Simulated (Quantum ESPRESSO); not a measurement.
# SiO₂: crystal structure

Cristobalite (SiO₂) in the tetragonal space group P4₁2₁2, with a = 4.917 Å and c = 6.815 Å. The picture shows the structure after relaxing cell and atoms with LDA in Quantum ESPRESSO.

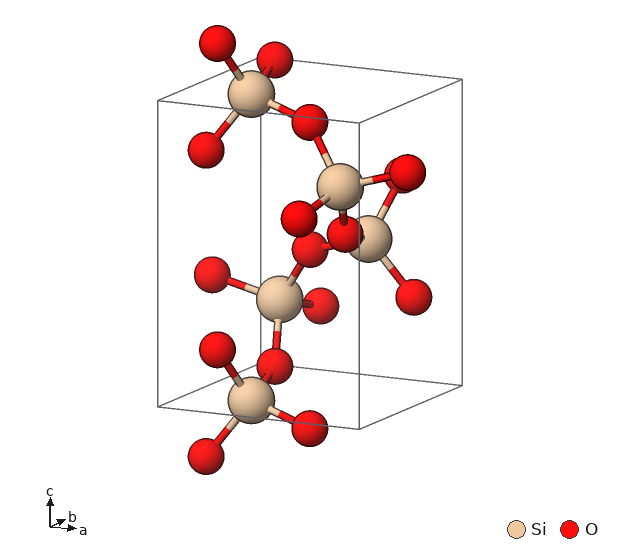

Thin lines mark the conventional cell. Atoms beyond the cell are drawn where they complete the neighbours of those inside.

## Questions

1. How many O atoms surround each Si, and how are they arranged?
2. And seen from O: to which atoms is it bound?
3. Which formula do these two numbers give?

## Answers

1. Four O, at the corners of a tetrahedron, 1.61 Å away.
2. To two Si.
3. Each Si has 4 bonds to O and each O has 2 to Si, so there are 4/2 = 2 O for each Si: SiO₂.

Run time: 5.8 min on 8 MPI ranks of Arm Neoverse V2, shared host (Quantum ESPRESSO's pw.x, cell relaxation, LDA, SiO2, 12 atoms, k-mesh 4×4×4, cutoff 612.3 eV).

[This study's Quantum ESPRESSO runs used version 7.5.]
